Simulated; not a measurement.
# Slabs cut along (100) from LiF: ionisation potential against thickness (PBEsol, PAW set soft_1)

How thick must slabs cut along (100) from LiF be for steady band edges?

All values are computed: unnamed code, PBEsol, plane waves, PAW set soft_1, scalar-relativistic unless marked; slabs or sheets with vacuum, the vacuum level from the planar mean of the electrostatic potential. 1×1 cells on a fixed bulk lattice, relaxed; L is the slab's thickness including one mean plane spacing.

```
L (Å)  atoms  ionisation potential (eV)  affinity (eV)  gap (eV)
    8      8                       7.67           0.71      6.96
   12      ?                          ?              ?         ?
   16     16                       7.68           0.70      6.98
   20     20                       7.68           0.70      6.98
   24     24                       7.68           0.70      6.98
```

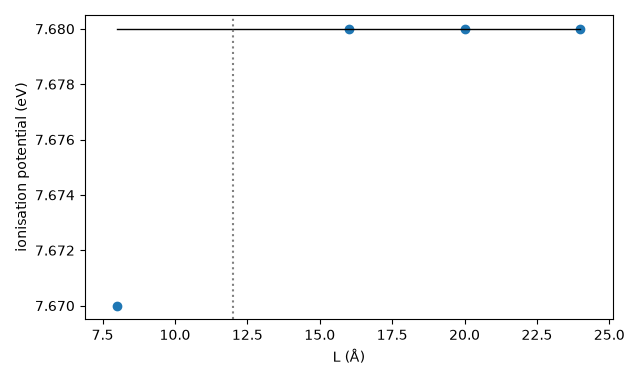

The shown rows (points), the fit (line) and the place of the withheld row (dotted).

**Fit.** The shown values lie within 0.01 eV of their mean, 7.68 eV, with no steady drift. The mean serves as the estimate. The gap goes from 6.96 to 6.98 eV, so it doesn't close as confined bulk bands would. In the thickest slab the valence top (50 % in the top region, 0 % in the middle) and the lowest empty level (42 % in the top region, 0 % in the middle) keep to the faces, so a surface state forms that edge.

**The withheld row.** The prediction is the mean = 7.68 eV. The run gave atoms 12, ionisation potential 7.69 eV, affinity 0.70 eV, gap 6.99 eV. The miss in ionisation potential is +0.01 eV, within the scatter of the fitted rows.

Kohn–Sham gaps are too small, so the affinities are too large and the ionisation potentials usually too small; differences between like compounds are more trustworthy than the values.

Wall times in the study that this comes from, which may hold more runs than are used here (PBEsol, LiF, cutoff 420 eV), on shared hosts:

| run | atoms | k-mesh | hardware | wall time |
| --- | --- | --- | --- | --- |
| relaxation of atoms | 8 | 10×10×1 | 4 threads of Arm Neoverse V2 | 4.3 s |
| SCF, states at listed k-points and DOS | 8 | 12×12×1 | 4 threads of Arm Neoverse V2 | 3.9 s |
| relaxation of atoms | 12 | 10×10×1 | 4 threads of Arm Neoverse V2 | 8.8 s |
| SCF, states at listed k-points and DOS | 12 | 12×12×1 | 4 threads of Arm Neoverse V2 | 7 s |
| relaxation of atoms | 16 | 10×10×1 | 4 threads of Arm Neoverse V2 | 15 s |
| SCF, states at listed k-points and DOS | 16 | 12×12×1 | 4 threads of Arm Neoverse V2 | 13 s |
| relaxation of atoms | 20 | 10×10×1 | 4 threads of Arm Neoverse V1 | 29 s |
| SCF, states at listed k-points and DOS | 20 | 12×12×1 | 4 threads of Arm Neoverse V1 | 23 s |
| relaxation of atoms | 24 | 10×10×1 | 4 threads of Arm Neoverse V1 | 45 s |
| SCF, states at listed k-points and DOS | 24 | 12×12×1 | 4 threads of Arm Neoverse V1 | 35 s |

[Logs are printed without paths, hosts, clocks, repeated set-up lines and the standing remarks that a program may print on its own settings, such as how far it seeks lower states.]
